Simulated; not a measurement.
# BH2 (doublet): wave-function methods side by side at distance B1–H2 = 1.191 Å, aug-cc-pVTZ

How much of the correlation energy of BH2 (doublet) does each wave-function method recover here?

Method: aug-cc-pVTZ, core rule «outside noble gas», up to 1 orbitals frozen; program: unnamed code, Gaussian basis.

The runs, in order: UHF; CCSD(T) on ROHF; CCSD(T) on UHF; BCCD(T) on ROHF; CISD; CCSDT(Q) on ROHF; CCSDT(Q) on UHF; CASSCF and MRCISD+Q, 3 electrons in 3 orbitals; CASSCF and NEVPT2, 3 electrons in 3 orbitals; CASSCF and MRCISD+Q, 5 electrons in 6 orbitals; CASSCF and NEVPT2, 5 electrons in 6 orbitals; Full CI.

2 further runs of the same task are left out: 2 for a known fault of the program.

## 1. What is computed

The geometry derives from a PBE0/def2-TZVP stationary point (not a proven minimum). One bond is set to the value named and the two fragments are kept rigid.

3 atoms, charge 0, spin multiplicity 2.

Atoms are counted from 1 here; the program's logs count them from 0.

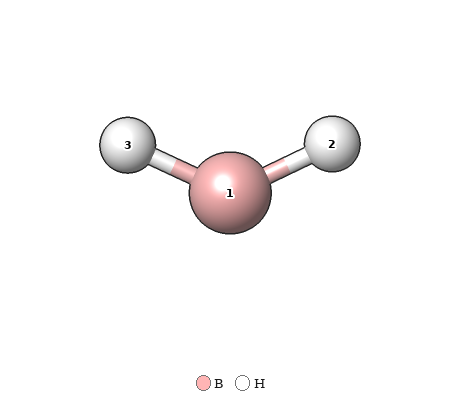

The structure; boron pink, hydrogen white; atoms are numbered from 1 in the order of the file.

In the tables R marks a restricted open-shell determinant and U an unrestricted one; 'pair' is the active space of 3 electrons in 3 orbitals; 'valence' is the active space of 5 electrons in 6 orbitals; energies count from the table's Hartree-Fock row.

## 2. UHF

The input, in.yaml:

```yaml
crystal:
  periodic: [false, false, false]
  atoms:
    - {symbol: B, position_ang: [0.000000, -0.080006, 0.000000]}
    - {symbol: H, position_ang: [0.000000, 0.429067, -1.077008]}
    - {symbol: H, position_ang: [0.000000, 0.429067, 1.077008]}
basis:
  gaussian: {orbitals: aug-cc-pVTZ}
magnetization: {spin_polarized: true, initial_magnetization: 1}
hamiltonian: {xc: hf}
output: {orbitals: {seedname: orbitals}}
```

The run is started by

```
> dft run in.yaml --threads 1 --pin off --events-out ev --progress --plain --max-ram 2764MiB --backend cpu
```

The program printed:

```text
Functional definition: HF
  name "HF"
  cite "Fock, Z. Phys. 61, 126 (1930) doi:10.1007/BF01340294"
  parent pbe
  exchange = exact_x
  correlation = 0
404 factors; their error is unknown
mean field evaluation 1: about -700.2431 eV, gradient 7.5e0 eV
mean field evaluation 2: about -700.8520 eV, gradient 2.7e0 eV
mean field evaluation 4: about -700.9770 eV, gradient 2.4e-1 eV
mean field evaluation 8: about -700.9768 eV, gradient 2.3e-4 eV
mean field evaluation 16: about -700.5178 eV, gradient 1.3e0 eV
mean field evaluation 32: about -693.4781 eV, gradient 9.4e0 eV
mean field -700.97676520 eV, -25.7604209821 hartree, gradient 9.0e-6 eV, S^2 0.753884; 0 other end points of the search recorded, 0 dependent functions left out
reference -700.97676520 eV, -25.7604209821 hartree; 4, 3 occupied and 88, 89 virtual orbitals, 404 factors
Total energy: -700.97676520 eV, -25.7604209821 hartree
```

Run time: 0.3 s. Hardware: 1 thread of AMD EPYC 7R13, shared host.

From the report: ⟨S²⟩ of the determinant 0.754 (pure doublet: 0.75).

## 3. CCSD(T) on ROHF

in.yaml: that of step 2 with these lines changed.

```diff
@@ -8,4 +8,3 @@
   gaussian: {orbitals: aug-cc-pVTZ}
-magnetization: {spin_polarized: true, initial_magnetization: 1}
-hamiltonian: {xc: hf}
-output: {orbitals: {seedname: orbitals}}
+magnetization: {spin_polarized: false, initial_magnetization: 1}
+correlation: {method: ccsd_t, electrons: outside_noble_gas}
```

The command is unchanged.

The program printed, cut to the lines that bear on the results:

```text
Functional definition: HF
  name "HF"
  cite "Fock, Z. Phys. 61, 126 (1930) doi:10.1007/BF01340294"
  parent pbe
[...]
518 factors; integrals over basis functions are off by at most 1.1e-3 eV
[...]
mean field -700.93726897 eV, -25.7589695222 hartree, gradient 1.1e-6 eV, S^2 0.750000; 5 other end points of the search recorded, 0 dependent functions left out
determinant -700.93726897 eV, -25.7589695222 hartree, with singles and doubles -703.82720203 eV, -25.8651726032 hartree
determinant -699.52923730 eV, -25.7072253129 hartree, with singles and doubles -702.67224404 eV, -25.8227286803 hartree
1 core orbitals not correlated: weight in the atoms' cores, before any rotation towards them, 1.000 or more for the frozen orbitals, at most 0.000 for the correlated occupied ones
reference -700.93726897 eV, -25.7589695222 hartree; 3, 2 occupied and 88, 89 virtual orbitals, 518 factors
second order -2.28241710 eV of doubles, -0.02476563 eV of singles
cycle   1  -2.79863667 eV  change   -2.2e-1 eV  update   1.6e-2
[...]
cycle   9  -2.80687643 eV  change   -4.2e-7 eV  update   2.0e-6
perturbative correction -0.05587190 eV, -0.0020532546 hartree
Total energy: -703.80001730 eV, -25.8641735829 hartree
```

It took 3.2 s on 1 thread of AMD EPYC 7R13, shared host; peak memory 0.42 GiB.

From the report: correlation -2.8627 eV; T1 0.016; largest double amplitude 0.03.

## 4. CCSD(T) on UHF

in.yaml: that of step 3 with these lines changed.

```diff
@@ -8,3 +8,3 @@
   gaussian: {orbitals: aug-cc-pVTZ}
-magnetization: {spin_polarized: false, initial_magnetization: 1}
+magnetization: {spin_polarized: true, initial_magnetization: 1}
 correlation: {method: ccsd_t, electrons: outside_noble_gas}
```

Same command.

The program printed, cut to the lines that bear on the results:

```text
Functional definition: HF
  name "HF"
  cite "Fock, Z. Phys. 61, 126 (1930) doi:10.1007/BF01340294"
  parent pbe
[...]
518 factors; integrals over basis functions are off by at most 1.1e-3 eV
[...]
mean field -700.97677662 eV, -25.7604214017 hartree, gradient 2.2e-6 eV, S^2 0.753884; 5 other end points of the search recorded, 0 dependent functions left out
determinant -700.97677662 eV, -25.7604214017 hartree, with singles and doubles -703.82639221 eV, -25.8651428432 hartree
determinant -699.66061521 eV, -25.7120533620 hartree, with singles and doubles -702.66194002 eV, -25.8223500145 hartree
1 core orbitals not correlated: weight in the atoms' cores, before any rotation towards them, 1.000 or more for the frozen orbitals, at most 0.000 for the correlated occupied ones
reference -700.97677662 eV, -25.7604214017 hartree; 3, 2 occupied and 88, 89 virtual orbitals, 518 factors
second order -2.27021488 eV of doubles, -0.00000000 eV of singles
cycle   1  -2.75996351 eV  change   -2.2e-1 eV  update   1.6e-2
[...]
cycle   9  -2.76832355 eV  change   -4.6e-7 eV  update   2.0e-6
perturbative correction -0.05523311 eV, -0.0020297793 hartree
Total energy: -703.80033328 eV, -25.8641851951 hartree
```

It took 4.2 s on 1 thread of AMD EPYC 7R13, shared host; peak memory 0.41 GiB.

From the report: ⟨S²⟩ of the determinant 0.754 (pure doublet: 0.75); correlation -2.8236 eV; T1 0.010; largest double amplitude 0.03.

## 5. BCCD(T) on ROHF

in.yaml: that of step 4 with these lines changed.

```diff
@@ -8,3 +8,3 @@
   gaussian: {orbitals: aug-cc-pVTZ}
-magnetization: {spin_polarized: true, initial_magnetization: 1}
-correlation: {method: ccsd_t, electrons: outside_noble_gas}
+magnetization: {spin_polarized: false, initial_magnetization: 1}
+correlation: {method: bccd_t, electrons: outside_noble_gas}
```

Same command.

The program printed, cut to the lines that bear on the results:

```text
Functional definition: HF
  name "HF"
  cite "Fock, Z. Phys. 61, 126 (1930) doi:10.1007/BF01340294"
  parent pbe
[...]
518 factors; integrals over basis functions are off by at most 1.1e-3 eV
[...]
mean field -700.93726897 eV, -25.7589695222 hartree, gradient 1.1e-6 eV, S^2 0.750000; 5 other end points of the search recorded, 0 dependent functions left out
determinant -700.93726897 eV, -25.7589695222 hartree, with singles and doubles -703.82720203 eV, -25.8651726032 hartree
determinant -699.52923730 eV, -25.7072253129 hartree, with singles and doubles -702.67224404 eV, -25.8227286803 hartree
1 core orbitals not correlated: weight in the atoms' cores, before any rotation towards them, 1.000 or more for the frozen orbitals, at most 0.000 for the correlated occupied ones
reference -700.93726897 eV, -25.7589695222 hartree; 3, 2 occupied and 88, 89 virtual orbitals, 518 factors
second order -2.28241710 eV of doubles, -0.02476563 eV of singles
cycle   1  -2.80040869 eV  change   -2.2e-1 eV  update   1.6e-2
[...]
cycle   9  -2.80603482 eV  change    2.0e-8 eV  update   2.2e-6
perturbative correction -0.05676659 eV, -0.0020861337 hartree
Total energy: -703.80007038 eV, -25.8641755336 hartree
```

Wall time 6 s (1 thread of AMD EPYC 7R13, shared host); peak memory 0.53 GiB.

From the report: correlation -2.8628 eV; largest double amplitude 0.03.

## 6. CISD

in.yaml: that of step 5 with these lines changed.

```diff
@@ -9,2 +9,2 @@
 magnetization: {spin_polarized: false, initial_magnetization: 1}
-correlation: {method: bccd_t, electrons: outside_noble_gas}
+correlation: {active_space: {ras: {orbitals: [2, 1, 88], electrons: 5, max_holes: 2, max_particles: 2}, fixed_orbitals: true}}
```

The command is unchanged.

The program printed:

```text
Functional definition: HF
  name "HF"
  cite "Fock, Z. Phys. 61, 126 (1930) doi:10.1007/BF01340294"
  parent pbe
  exchange = exact_x
  correlation = 0
518 factors; integrals over basis functions are off by at most 1.1e-3 eV
mean field evaluation 1: about -700.2102 eV, gradient 8.9e0 eV
mean field evaluation 2: about -700.2103 eV, gradient 8.9e0 eV
mean field evaluation 4: about -700.9289 eV, gradient 6.1e-1 eV
mean field evaluation 8: about -700.9372 eV, gradient 7.7e-2 eV
mean field evaluation 16: about -698.9162 eV, gradient 4.3e0 eV
mean field evaluation 32: about -700.9351 eV, gradient 3.4e-1 eV
mean field -700.93726897 eV, -25.7589695222 hartree, gradient 1.1e-6 eV, S^2 0.750000; 5 other end points of the search recorded, 0 dependent functions left out
reference -700.93726897 eV, -25.7589695222 hartree; 4, 3 occupied and 88, 89 virtual orbitals, 518 factors
state -703.68925805 eV, -25.8601032555 hartree
Total energy: -703.68925805 eV, -25.8601032555 hartree
```

Run time: 6 s. Hardware: 1 thread of AMD EPYC 7R13, shared host; peak memory 0.36 GiB.

From the report: 23,598 determinants.

## 7. CCSDT(Q) on ROHF

in.yaml: that of step 6 with these lines changed.

```diff
@@ -9,2 +9,2 @@
 magnetization: {spin_polarized: false, initial_magnetization: 1}
-correlation: {active_space: {ras: {orbitals: [2, 1, 88], electrons: 5, max_holes: 2, max_particles: 2}, fixed_orbitals: true}}
+correlation: {method: ccsdt_q, electrons: outside_noble_gas}
```

The run is started by

```
> dft run in.yaml --threads 5 --pin off --events-out ev --progress --plain --max-ram 82944MiB --backend cuda --devices 0, --max-vram 75GiB
```

The program printed, cut to the lines that bear on the results:

```text
Functional definition: HF
  name "HF"
  cite "Fock, Z. Phys. 61, 126 (1930) doi:10.1007/BF01340294"
  parent pbe
[...]
1023 factors; integrals over basis functions are off by at most 2.0e-7 eV
[...]
mean field -700.93726898 eV, -25.7589695225 hartree, gradient 1.7e-6 eV, S^2 0.750000; 5 other end points of the search recorded, 0 dependent functions left out
[...]
determinant -700.93726898 eV, -25.7589695225 hartree, with singles and doubles -703.82721377 eV, -25.8651730349 hartree
determinant -699.52923780 eV, -25.7072253312 hartree, with singles and doubles -702.67225510 eV, -25.8227290867 hartree
1 core orbitals not correlated: weight in the atoms' cores, before any rotation towards them, 1.000 or more for the frozen orbitals, at most 0.000 for the correlated occupied ones
reference -700.93726898 eV, -25.7589695225 hartree; 3, 2 occupied and 88, 89 virtual orbitals, 1023 factors
second order -2.28243012 eV of doubles, -0.02476564 eV of singles
cycle   1  -2.66405501 eV  change   -3.6e-1 eV  update   4.5e-2
[...]
cycle  13  -2.87502975 eV  change   -5.1e-7 eV  update   4.6e-7
perturbative correction -0.00074310 eV, -0.0000273083 hartree
Total energy: -703.81304182 eV, -25.8646522254 hartree
```

Run time: 2.6 s. Hardware: 1 × H100 with 5 threads of AMD EPYC 7R13, shared host; peak host memory 0.87 GiB.

From the report: correlation -2.8758 eV; T1 0.016; largest double amplitude 0.03.

## 8. CCSDT(Q) on UHF

in.yaml: that of step 7 with these lines changed.

```diff
@@ -8,3 +8,3 @@
   gaussian: {orbitals: aug-cc-pVTZ}
-magnetization: {spin_polarized: false, initial_magnetization: 1}
+magnetization: {spin_polarized: true, initial_magnetization: 1}
 correlation: {method: ccsdt_q, electrons: outside_noble_gas}
```

Same command.

The program printed, cut to the lines that bear on the results:

```text
Functional definition: HF
  name "HF"
  cite "Fock, Z. Phys. 61, 126 (1930) doi:10.1007/BF01340294"
  parent pbe
[...]
1023 factors; integrals over basis functions are off by at most 2.0e-7 eV
[...]
mean field -700.97677665 eV, -25.7604214029 hartree, gradient 2.4e-6 eV, S^2 0.753884; 5 other end points of the search recorded, 0 dependent functions left out
determinant -700.97677665 eV, -25.7604214029 hartree, with singles and doubles -703.82640358 eV, -25.8651432609 hartree
determinant -699.66061567 eV, -25.7120533790 hartree, with singles and doubles -702.66195089 eV, -25.8223504138 hartree
1 core orbitals not correlated: weight in the atoms' cores, before any rotation towards them, 1.000 or more for the frozen orbitals, at most 0.000 for the correlated occupied ones
reference -700.97677665 eV, -25.7604214029 hartree; 3, 2 occupied and 88, 89 virtual orbitals, 1023 factors
second order -2.27022776 eV of doubles, -0.00000000 eV of singles
cycle   1  -2.62525579 eV  change   -3.6e-1 eV  update   4.5e-2
[...]
cycle  13  -2.83590103 eV  change   -4.9e-7 eV  update   4.8e-7
perturbative correction -0.00075497 eV, -0.0000277445 hartree
Total energy: -703.81343265 eV, -25.8646665881 hartree
```

Run time: 2.6 s. Hardware: 1 × H100 with 5 threads of AMD EPYC 7R13, shared host; peak host memory 0.88 GiB.

From the report: ⟨S²⟩ of the determinant 0.754 (pure doublet: 0.75); correlation -2.8367 eV; T1 0.011; largest double amplitude 0.03.

## 9. CASSCF and MRCISD+Q, 3 electrons in 3 orbitals

in.yaml: that of step 8 with these lines changed.

```diff
@@ -8,3 +8,3 @@
   gaussian: {orbitals: aug-cc-pVTZ}
-magnetization: {spin_polarized: true, initial_magnetization: 1}
-correlation: {method: ccsdt_q, electrons: outside_noble_gas}
+magnetization: {spin_polarized: false, initial_magnetization: 1}
+correlation: {method: fic_mrcisd_q, electrons: outside_noble_gas, active_space: {window: {electrons: 3, orbitals: 3}}}
```

Same command.

The program printed, cut to the lines that bear on the results:

```text
Functional definition: HF
  name "HF"
  cite "Fock, Z. Phys. 61, 126 (1930) doi:10.1007/BF01340294"
  parent pbe
[...]
518 factors; integrals over basis functions are off by at most 1.1e-3 eV
[...]
mean field -700.93726897 eV, -25.7589695222 hartree, gradient 1.1e-6 eV, S^2 0.750000; 5 other end points of the search recorded, 0 dependent functions left out
reference -700.93726897 eV, -25.7589695222 hartree; 4, 3 occupied and 88, 89 virtual orbitals, 518 factors
state -701.31404028 eV, -25.7728156125 hartree
contracted CI cycle   1: correlation 0.00000000 eV, 0.0000000000 hartree, residual 1.39e1 eV
contracted CI cycle   2: correlation -2.28527635 eV, -0.0839823569 hartree, residual 2.88e0 eV
contracted CI cycle   3: correlation -2.38456791 eV, -0.0876312543 hartree, residual 7.32e-1 eV
contracted CI cycle   4: correlation -2.39266052 eV, -0.0879286524 hartree, residual 2.52e-1 eV
contracted CI cycle   5: correlation -2.39357345 eV, -0.0879622017 hartree, residual 9.13e-2 eV
contracted CI cycle   6: correlation -2.39369507 eV, -0.0879666713 hartree, residual 3.75e-2 eV
contracted CI cycle   7: correlation -2.39371561 eV, -0.0879674260 hartree, residual 1.55e-2 eV
contracted CI cycle   8: correlation -2.39371925 eV, -0.0879675599 hartree, residual 6.72e-3 eV
contracted CI cycle   9: correlation -2.39371998 eV, -0.0879675868 hartree, residual 3.15e-3 eV
contracted CI cycle  10: correlation -2.39372015 eV, -0.0879675931 hartree, residual 1.36e-3 eV
contracted CI cycle  11: correlation -2.39372018 eV, -0.0879675941 hartree, residual 5.21e-4 eV
state -701.31404028 eV, -25.7728156125 hartree; corrected -703.81548353 eV, -25.8647419563 hartree
Total energy: -703.81548353 eV, -25.8647419563 hartree
```

Run time: 1.9 s. Hardware: 1 × H100 with 5 threads of AMD EPYC 7R13, shared host; peak host memory 0.81 GiB.

From the report: 9 determinants; active occupations 1.98, 1.00, 0.02.

(Continued in part 2 of 2.)
